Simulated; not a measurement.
# Cost against accuracy in the optics of ZnGeP2, part 2 of 2

How far do the settings move the optical read-outs of ZnGeP2? The cell comes from an older database entry, whose edges can differ from later determinations, mostly by under a per cent.

DFT, PBE, plane-wave PAW, default files, scalar-relativistic, independent-particle optical response without local fields.

So far. Step 6 (Scissors of 1.6 eV): ε∞ goes from 12.2 to 8.98, the least direct gap goes from 1.49 to 3.09 eV, the onset goes from 1.62 to 3.15 eV and the main peak goes from 4.43 to 6.03 eV, at about the same cost.

The database entry behind the starting cell differs from later determinations by our own check (c about 0.5 % long), so it need not match the best structure at ambient conditions.

## (7) Scissors of 2 eV

Contents of input.yaml:

```yaml
crystal:
  lattice:
    - [-2.73, 2.73, 5.38]
    - [2.73, -2.73, 5.38]
    - [2.73, 2.73, -5.38]
  atoms:
    - { symbol: Ge, position: [0.25, 0.75, 0.5] }
    - { symbol: Ge, position: [0.5, 0.5, 0.0] }
    - { symbol: Zn, position: [0.75, 0.25, 0.5] }
    - { symbol: Zn, position: [0.0, 0.0, 0.0] }
    - { symbol: P, position: [0.139, 0.625, 0.014] }
    - { symbol: P, position: [0.875, 0.861, 0.486] }
    - { symbol: P, position: [0.611, 0.125, 0.986] }
    - { symbol: P, position: [0.375, 0.389, 0.514] }
kpoints:
  mp_grid: { grid: [6, 6, 6] }
scf:
  occupations: { method: fixed }
hamiltonian:
  xc: pbe
  pseudopotentials: { kind: paw }
output:
  optics:
    e_range: [0, 14]
    de: 0.05
    sigma: 0.1
    scissors: 2.0
    nscf_kmesh: { grid: [6, 6, 6] }
    bands: { spectra_wanted_up_to: 14 }
```

Started as:

```sh
$ dft run input.yaml --threads 4 --pin off --max-ram 8192MiB --backend cpu --events-out ev --progress --plain --runs-dir out
```

Numbers of over 12 decimals in the logs are rounded to 6 here.

What it wrote:

```text
[...]
Crystal: 8 atoms, lattice volume = 160.386 Å³
Basis set: ecut = 420 eV, 3081 PW (Γ)
Bands: 44, of which v1, the nominal top of the filled ones, is band 36 counted from 1 (35 counted from 0)
[...]
k-points: 30 of 216 (time reversal used)
[...]
SCF 1 converged in 10 iterations: F = -18252.489875 eV  dr2 = 4.39e-12
[...]
SCF converged after 10 iterations
Free energy (F): -18252.489875 eV
[...]
Fermi energy:    7.242973 eV
[...]
(head of the table of spectra)
# eps_inf(xx yy zz) = 8.398699 8.398699 8.586055
# eps_inf_bands = all
# eps_inf_summed_bands(xx yy zz) = 8.333323 8.333323 8.520563
# eps_inf_completed(xx yy zz) = 8.398699 8.398699 8.586055
# k_sum = mesh_cells
# eps2_relative_error = 0.0008
# eps_inf_relative_error = 0.0039
# f_sum_n_eff(xx yy zz) = 32.534021 32.534021 32.525949 of n_electrons = 72.000000
# f_sum_n_eff_momentum_only(xx yy zz) = 33.480109 33.480109 33.433659
# n_bands = 82
# n_bands_set_by = photon_energy
# valid_up_to_ev = 20.495120
# evaluated_top_ev = 47.750000
# all_electron_strengths = true
# band_completion = completed
# lanczos_steps = 7
# wanted_up_to_ev = 14.000000
# change_inside_cells = 0.0001 (estimated)
```

It took 2.2 min on 4 threads of Intel Xeon at 2.50GHz (Skylake/Cascade Lake), shared host; peak memory 1.8 GiB.

Read-outs, printed or worked out from the files:

| Property | Result |
| --- | --- |
| electronic dielectric constant ε∞, mean over x, y and z (by symmetry where fewer were run) | 8.461 |
| absorption onset, first axis (α over 10⁴ cm⁻¹, or the direct gap if that lies higher) | 3.535 eV |
| main peak of Im epsilon, first axis | 6.432 eV |
| photocurrent from vertical transitions in a film 500 nm thick on a perfect mirror (two passes), AM1.5G, no front reflection, all carriers collected | 0.3958 mA/cm² |
| least direct gap on the mesh | 3.485 eV |
| bands summed | 82 |
| spectra valid up to | 20.50 eV |
| electrons in the f-sum | 32.53 |

The runs together, line E ∥ x or y. Im ε, E ∥ x or y against photon energy; read off at these points:

```
photon energy (eV)  base run  scissors of 2 eV
               1.0         0                 0
               2.0      1.87                 0
               2.4      13.8                 0
               3.0      11.5                 0
               4.0      18.3              1.87
               4.4      19.7              13.8
               5.0      14.7              11.5
               6.0      8.95              18.3
               6.4      7.34              19.7
               7.0      5.28              14.7
               8.0      3.04              8.95
               9.0      2.26              5.29
              10.0      1.62              3.04
              11.0      1.06              2.26
              12.0     0.780              1.62
              13.0     0.551              1.06
              14.0     0.421             0.780
```

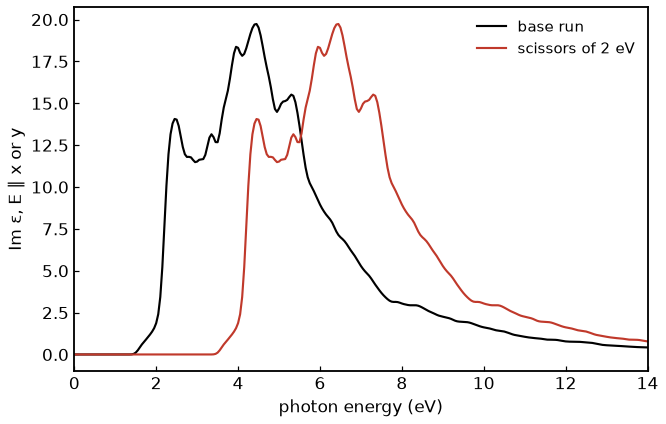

Im ε, E ∥ x or y, plotted against photon energy.

ε∞ goes from 12.2 to 8.46, the least direct gap goes from 1.49 to 3.49 eV, the onset goes from 1.62 to 3.54 eV and the main peak goes from 4.43 to 6.43 eV, at about the same cost.

## (8) The ladder

Times are for 4 threads of Intel Xeon at 2.50GHz (Skylake/Cascade Lake), shared host. The series side by side:

```
no.                 run  least direct gap on the mesh (eV)  absorption onset, first axis (α over 10⁴ cm⁻¹, or the direct gap if that lies higher) (eV)  electronic dielectric constant ε∞, mean over x, y and z (by symmetry where fewer were run)  main peak of Im epsilon, first axis (eV)     time  memory (GiB)
  1            spectrum                              1.485                                                                                       1.618                                                                                       12.23                                     4.432  2.2 min           1.9
  2  scissors of 0.4 eV                              1.885                                                                                       1.990                                                                                       11.17                                     4.832  2.2 min           1.9
  3  scissors of 0.8 eV                              2.285                                                                                       2.370                                                                                       10.30                                     5.232  2.1 min           1.9
  4  scissors of 1.2 eV                              2.685                                                                                       2.757                                                                                       9.587                                     5.632  2.2 min           1.9
  5  scissors of 1.6 eV                              3.085                                                                                       3.146                                                                                       8.981                                     6.032  2.1 min           1.9
  6    scissors of 2 eV                              3.485                                                                                       3.535                                                                                       8.461                                     6.432  2.2 min           1.8
```

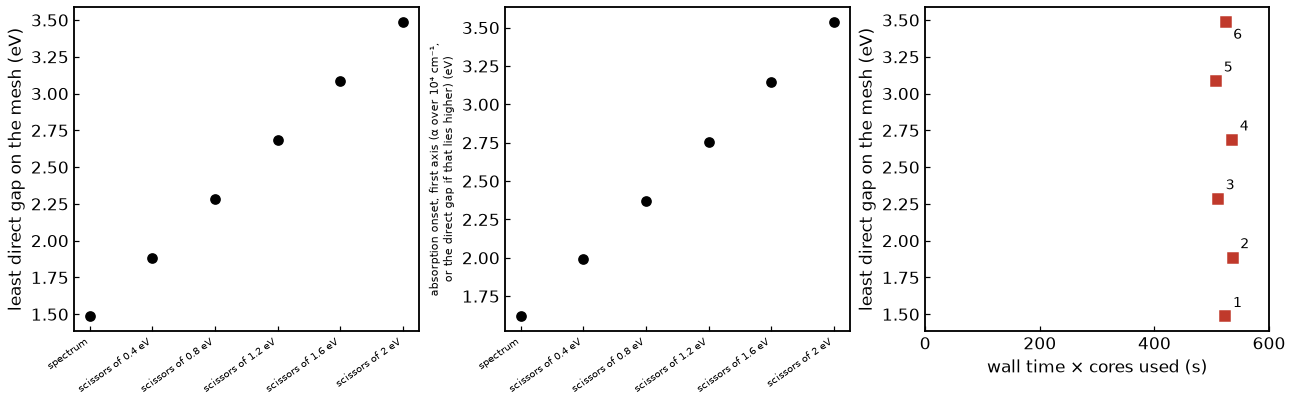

The series as plots; the last panel sets the first result against cost, with the runs numbered as in the table.

## (9) Summary of results

```
electronic dielectric constant ε∞, mean over x, y and z (by symmetry where fewer were run) (independent particles)                                  : 12.2
absorption onset, first axis (α over 10⁴ cm⁻¹, or the direct gap if that lies higher)                                                               : 1.62 eV
main peak of Im epsilon, first axis                                                                                                                 : 4.43 eV
photocurrent from vertical transitions in a film 500 nm thick on a perfect mirror (two passes), AM1.5G, no front reflection, all carriers collected : 25.4 mA/cm²
```

ε∞ moves most in “scissors of 2 eV” (-31 %), “scissors of 1.6 eV” (-27 %) and “scissors of 1.2 eV” (-22 %). The absorption coefficient passes 10⁴ cm⁻¹ at 1.62 eV, in the infrared, so it absorbs across the visible. Across the runs of step 8 the least direct gap on the mesh runs from 1.49 eV (spectrum) to 3.49 eV (scissors of 2 eV). Excitons and phonon-assisted transitions are missing, and so are local fields; PBE gaps are as a rule too small, which pulls the onset down and ε∞ up. In the base run ε includes the program's bounded estimate of what the bands above those summed add.

[Logs are printed without paths, hosts, clocks, repeated set-up lines and the standing remarks that a program may print on its own settings, such as how far it seeks lower states.]

[Hosts, paths, dates, database ids (printed as entryN), source tags and the programs' standing remarks are cut or masked in the printed files.]
